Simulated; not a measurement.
# vanadium_Ca in CaC2 (C2/m), charge −1, part 2 of 2

Wanted: the geometry of vanadium_Ca at charge −1 in CaC2 (C2/m), and the states that it brings. We take a cell of 108 host atoms with 1 Ca taken out and 1 V put in.

Plane-wave PAW DFT, PBEsol; relaxation and single points of a defect supercell at fixed charge in a uniform background.

So far: The starting structure; Relaxing the atoms, PBEsol.

## Step 2: Relaxing the atoms, PBEsol (continued)

Level of this step: plane-wave PAW DFT, PBEsol; relaxation of all atoms of a defect supercell at fixed charge in a uniform background.

Relaxation path:

```
step  energy less that of the first step (eV)  largest force component (eV/Å)
   1                                   0.0000                         11.3391
   2                                 -10.1310                          2.1549
   3                                 -11.6347                          0.9013
   4                                 -12.1398                          1.0405
   5                                 -12.3254                          0.8860
   6                                 -12.4115                          0.3968
   7                                 -12.4154                          0.5838
   8                                 -12.4417                          0.0995
   9                                 -12.4439                          0.0232
  10                                 -12.4438                          0.0344
  11                                 -12.4439                          0.0232
  12                                 -12.4438                          0.0344
  13                                 -12.4446                          0.0062
  14                                 -12.4450                          0.0158
  15                                 -12.4450                          0.0082
```

Relaxation steps 10, 12 were tried and not accepted.

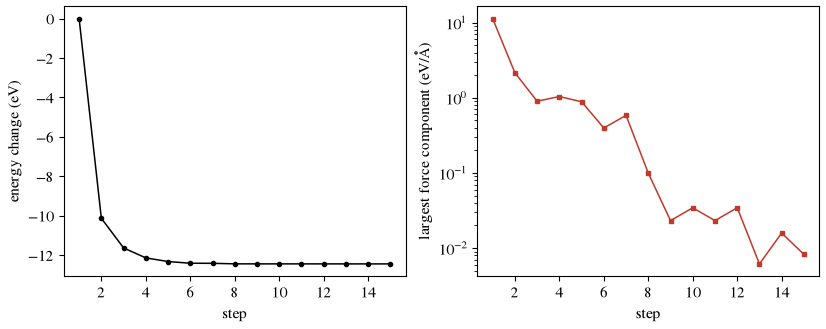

Energy and largest force along the relaxation.

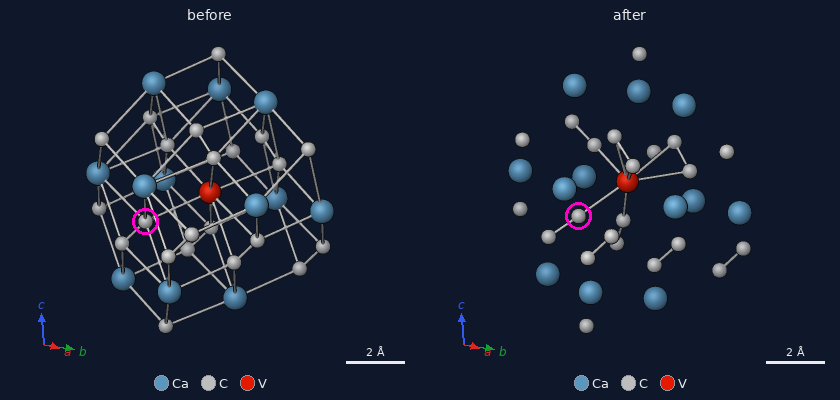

Before and after: the atoms that start within 5 Å of the centre. C51, which moves most, is ringed if it is among them.

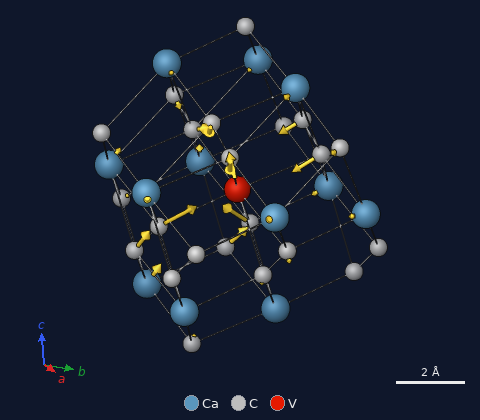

Displacements in the relaxation from the typed sites near the centre, exaggerated, the mean shift taken out; the longest in the cell stands for 0.67 Å.

The atoms that moved most (Å, from the sites as typed, ahead of the random displacement, the mean shift of all atoms taken out):

| atom | dx | dy | dz | length |
| --- | --- | --- | --- | --- |
| C51 | 0.049 | 0.610 | 0.267 | 0.668 |
| C27 | 0.049 | -0.610 | 0.267 | 0.668 |
| V13 | -0.214 | 0.000 | 0.382 | 0.438 |
| C54 | -0.205 | 0.253 | -0.265 | 0.420 |
| C30 | -0.205 | -0.253 | -0.265 | 0.420 |
| C4 | 0.270 | -0.062 | 0.312 | 0.418 |
| C88 | 0.270 | 0.062 | 0.312 | 0.417 |
| C35 | -0.191 | -0.170 | -0.213 | 0.332 |

The largest force component ends at 0.0082 eV/Å, within the tolerance of 0.01 eV/Å. The energy fell by 12.44 eV, counted from the randomly displaced start.

Neighbours of V13 at the end:

```
atom  distance (Å)
 C18         1.958
 C27         2.117
 C51         2.117
 C30         2.240
 C54         2.240
 C35         2.358
 C59         2.359
 C63         3.188
 C16         3.189
```

## Step 3: Single point on the relaxed structure

This run also reports how far each state near the gap is spread.

qm1.point/input.yaml

```yaml
crystal:
  checkpoint: "../qm1.relax_smeared.run"
  host: checkpoint
total_charge: -1
basis:
  ecutwfc: 420
  xc_grid: 2
hamiltonian:
  xc: pbesol
kpoints:
  mp_grid: { grid: [1, 1, 1] }
scf:
  occupations: { method: fermi_dirac, width: 0.01 }
  max_iter: 60
output:
  forces: true
  eigenvalues: true
  charged_corrections:
    epsilon: [[4.32, 0.0, -0.05], [0.0, 3.7, 0.0], [-0.05, 0.0, 4.23]]
    static_epsilon: [[8.89, 0.0, 0.78], [0.0, 9.15, 0.0], [0.78, 0.0, 9.66]]
    defect_position: [0.266429, 0.599763, 0.376691]
  eigenstates: { localisation: true }
  populations: true
  band_densities: [{ bands: [v1, v1] }, { bands: [c1, c1] }]
  write_density: true
  write_potential: true
  volumetric_format: npy
checkpoint:
  read: "../qm1.relax_smeared.run"
  write: "../qm1.point.run"
  compress: false
  write_wavefunctions: false
  write_every: 100000
```

The run is started by

```sh
> dft run input.yaml --threads 4 --pin off --max-ram 7536MiB --backend cpu --events-out ev --progress --plain --runs-dir out
```

Numbers of over 12 decimals in the logs are rounded to 6 here.

The program printed:

```text
[...]
crystal.checkpoint: the structure is that of <dir>, a `relax` run, at its step 15: its result, under pbesol at a charge of -1 e; 108 atoms read, 0 with a starting moment; crystal.structure_sha256 for this input is
[...]
Crystal: 108 atoms, lattice volume = 1689.782 Å³
Basis set: ecut = 420 eV, 32995 PW (Γ), exchange–correlation on 162×162×200 points (8 copies of the dense FFT grid, shifted against one another)
Bands: 434, of which v1, the nominal top of the filled ones, is band 326 counted from 1 (325 counted from 0)
Symmetry: 1 space group operations
[...]
k-points: 1
[...]
Stability of the state it starts from, as read at its close in the unpolarized treatment: not read negative (Ritz values of 1 − χ₀K, real part plus size of imaginary part, from 1.1 to 1.4, by its mixing steps under no symmetry)
[...]
SCF iter   1: F=—  HF=-83411.155917 eV  |F-HF|=—  |Δ(HF+E_count)|=         —  Δρ=1.77e-7  dr2=6.26e-10  ethr=1.00e-12  ⟨swp⟩=4.0  Hψ=1048  notcnv=0
[...]
SCF iter   2: F=-83411.155917 eV  HF=-83411.155917 eV  |F-HF|=4.37e-11  |Δ(HF+E_count)|=  7.28e-11  Δρ=9.40e-8  dr2=1.79e-10  ethr=1.00e-12  ⟨swp⟩=6.0  Hψ=1672  notcnv=0
SCF 1 converged in 2 iterations: F = -83411.155917 eV  dr2 = 1.79e-10
[...]
SCF converged after 2 iterations
Free energy (F): -83411.155917 eV
[...]
Internal energy: -83411.155917 eV  (E = F + TS)
E sigma→0 (E₀):  -83411.155917 eV
Fermi energy:    6.535138 eV
[...]
--- Forces (eV/Å), atoms counted from 1 ---
  atom   1  Ca    -0.00001139     0.00004282     0.00176641
  atom   2  Ca    -0.00032972    -0.00244738     0.00141286
  [... 10 atoms left out ...]
  atom  13  V      0.00306049    -0.00095057     0.00481182
  [... 2 atoms left out ...]
  atom  16  C      0.00085696    -0.00002967     0.00053486
  [... 1 atom left out ...]
  atom  18  C      0.00823858     0.00021672    -0.00308063
  [... 8 atoms left out ...]
  atom  27  C     -0.00341316     0.00239429    -0.00368451
  [... 2 atoms left out ...]
  atom  30  C     -0.00061563    -0.00176320    -0.00372760
  [... 4 atoms left out ...]
  atom  35  C     -0.00182726    -0.00068498     0.00121539
  [... 15 atoms left out ...]
  atom  51  C     -0.00317163    -0.00225631    -0.00290602
  [... 2 atoms left out ...]
  atom  54  C     -0.00022850     0.00207774    -0.00395804
  [... 4 atoms left out ...]
  atom  59  C     -0.00204630     0.00106623     0.00156479
  [... 3 atoms left out ...]
  atom  63  C     -0.00055976    -0.00015841    -0.00117542
  [... 45 atoms left out ...]
  max |Σ_I F_I| component: 2.30e-6 eV/Å
[...]
F Makov-Payne    = n/a  (the rows are of the electrons' constant alone; dft place-levels tells what screens the charge)
[...]
--- Band table (eV) ---
[...]
--- Löwdin populations: 108 sites ---
  site symbol       q [e]
     0     Ca      8.3744
     1     Ca      8.3877
  [... 10 atoms left out ...]
    12      V     12.1396
  [... 2 atoms left out ...]
    15      C      4.6634
  [... 1 atom left out ...]
    17      C      4.4724
  [... 8 atoms left out ...]
    26      C      4.4442
  [... 2 atoms left out ...]
    29      C      4.6719
  [... 4 atoms left out ...]
    34      C      4.6971
  [... 15 atoms left out ...]
    50      C      4.4441
  [... 2 atoms left out ...]
    53      C      4.6719
  [... 4 atoms left out ...]
    58      C      4.6970
  [... 3 atoms left out ...]
    62      C      4.6821
  [... 45 atoms left out ...]
  spilling = 0.013428 (of n_electrons = 652.000000)
--- Band densities, each state counted as filled ---
  window                                       electrons  max residual (eV)  cut levels
  bands: [v1, v1]                               2.000000             2.4e-9           0
  bands: [c1, c1]                               2.000000             2.7e-6           0
```

Elapsed: 9.9 s, on 4 threads of AMD EPYC 9R14 (Zen 4), shared host; peak memory 2.3 GiB.

From eigenstates.tsv, first k-point; energies on the run's zero. The participation number counts the atoms that a state is spread over, of 108; bands count from 0.

```csv
spin,band,energy (eV),occupation,participation,largest share on,share
both,320,4.422,2.00,29.9,C65,0.07
both,321,4.446,2.00,31.2,C6,0.07
both,322,4.462,2.00,30.5,C59,0.07
both,323,4.562,2.00,14.4,C63,0.11
both,324,6.254,2.00,6.8,V13,0.35
both,325,6.263,2.00,6.7,V13,0.36
both,326,6.804,0.00,3.5,V13,0.52
both,327,6.897,0.00,78.1,C75,0.02
both,328,6.904,0.00,77.9,C84,0.02
both,329,7.163,0.00,36.3,V13,0.12
both,330,7.219,0.00,41.8,V13,0.09
```

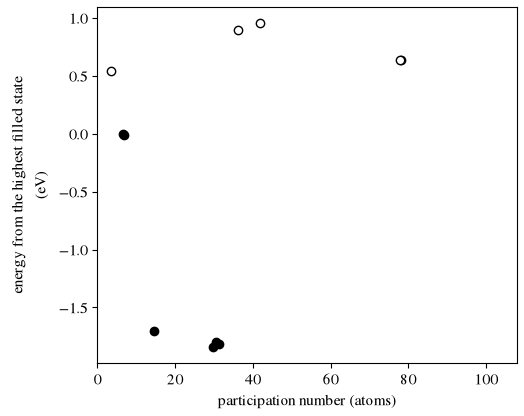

States next to the filling edge at the first k-point: energy against spread. Filled marks are occupied, open marks empty.

Under PBEsol at the zone centre alone, the highest filled state is spread over 7 of 108 atoms, and the lowest empty one, 0.54 eV above it, is spread over 4 of 108 atoms.

Löwdin populations of the atoms near the centre, and their excess over far atoms of the same element, which can also hold differences between inequivalent host sites (the log counts sites from 0):

| atom | distance from the centre (Å) | electrons | excess |
| --- | --- | --- | --- |
| V13 | 0.44 | 12.140 | - |
| C27 | 1.98 | 4.444 | -0.250 |
| C51 | 1.99 | 4.444 | -0.250 |
| C30 | 2.27 | 4.672 | -0.022 |
| C54 | 2.27 | 4.672 | -0.022 |
| C18 | 2.35 | 4.472 | -0.221 |
| C35 | 2.60 | 4.697 | 0.003 |
| C59 | 2.60 | 4.697 | 0.003 |

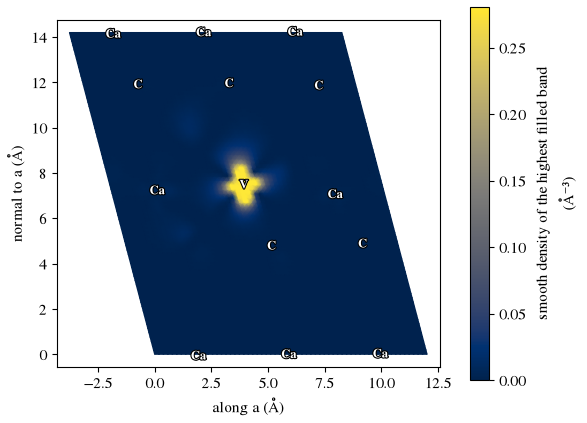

Smooth density of the highest filled band in the ac plane at fractional y = 0.600, through the centre, with atoms of V and C and Ca within 0.45 Å of it.

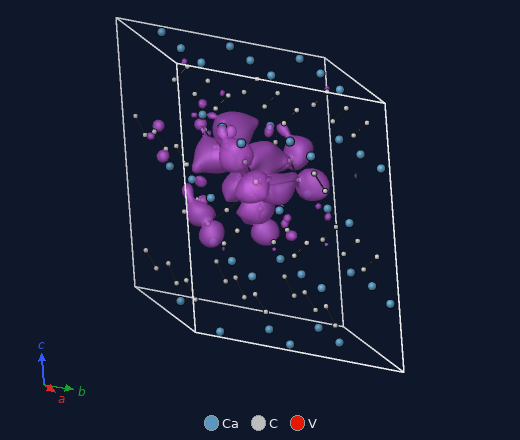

Surface of smooth density of the highest filled band = 0.005 Å⁻³, which holds about 70 % of the integral of its size.

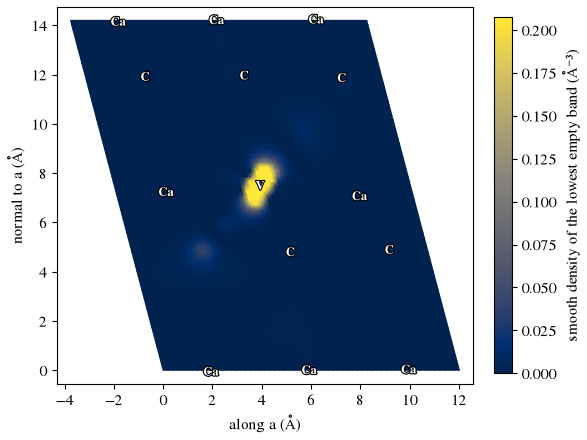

Smooth density of the lowest empty band in the ac plane at fractional y = 0.600, through the centre, with atoms of V and C and Ca within 0.45 Å of it.

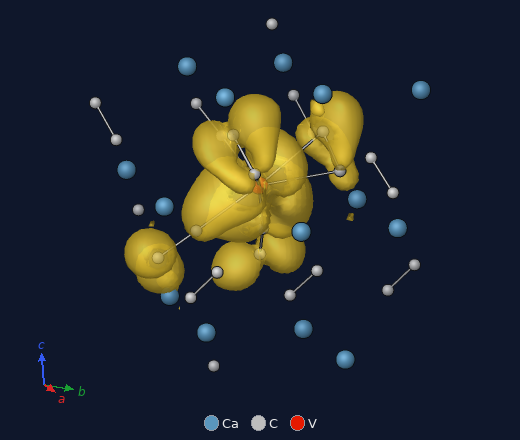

Surface of smooth density of the lowest empty band = 0.0093 Å⁻³, which holds about 70 % of the integral of its size. Atoms within 5.5 Å of the centre are drawn.

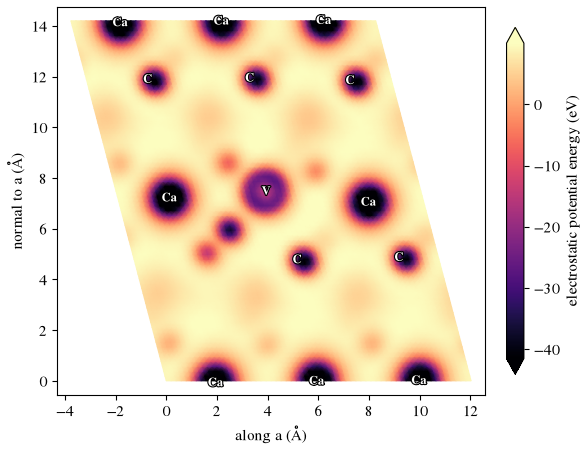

Electrostatic potential energy in the ac plane at fractional y = 0.600, through the centre, with atoms of V and C and Ca within 0.45 Å of it. With pseudopotentials it is smooth inside the atoms' cores, unlike the true potential.

From the caveats of place-levels on the PBEsol run of this state at the zone centre alone, each cut to its opening words:

- charge −1: its only k-point is the zone centre, where a defect's energies can be off by tenths of an eV or more
- charge −1: its displacements don't fall off away from the defect: farther atoms stand 0.06 Å off the host's places

## Step 4: Summary of results

```json
{
 "charge": "−1",
 "total moment": "none, the run has no spin polarisation",
 "energy over the lowest state of this charge, uncorrected": "0.08 eV",
 "energy gained in the first finished relaxation of this state as set up": "12.44 eV, from the randomly displaced start",
 "largest displacement from the ideal sites": "0.67 Å",
 "neighbours of V13": "C 1.96, C 2.12, C 2.12, C 2.24, C 2.24, C 2.36, C 2.36 Å",
 "move of V13 off its site": "0.44 Å",
 "highest filled state at the first k-point": "spread over 7 of 108 atoms",
 "lowest empty state at the first k-point": "0.54 eV above it, spread over 4 of 108 atoms"
}
```

In words: At charge −1 the cell relaxes by 12.44 eV from its start (a figure that depends in part on that start) in its first finished relaxation; after the last one (PBEsol) atoms stand up to 0.67 Å from the ideal sites; at the first k-point the highest filled state is spread over 7 of 108 atoms and the lowest empty one lies 0.54 eV above it. place-levels (PBEsol) holds charge −1 at 2 μB (lowest) and 0 μB (0.07 eV over the lowest). Another run of this charge, with another spin or start, lies 0.08 eV lower under PBEsol at the zone centre alone, a margin that sampling or further relaxation can turn. The energy fell by 12.445 eV from the randomly displaced start; against the sites as typed, C51 ends farthest off, by 0.67 Å, once the mean shift is taken out. What this leaves open: sampling at the zone centre alone can move energies of charged and open-shell states by tenths of an eV or more in cells of this size; PBEsol makes the gap too small and tends to spread out bound carriers.

[Logs are printed without paths, hosts, clocks, repeated set-up lines and the standing remarks that a program may print on its own settings, such as how far it seeks lower states.]

[Hosts, paths, dates, database ids (printed as entryN), source tags and the programs' standing remarks are cut or masked in the printed files.]

[A defect's name tells the site on which it was built; relaxed atoms can leave that site.]

[For some hosts the program warned that the k-mesh of the response run may be too coarse for force constants and the static dielectric constant; such warnings are not shown here.]
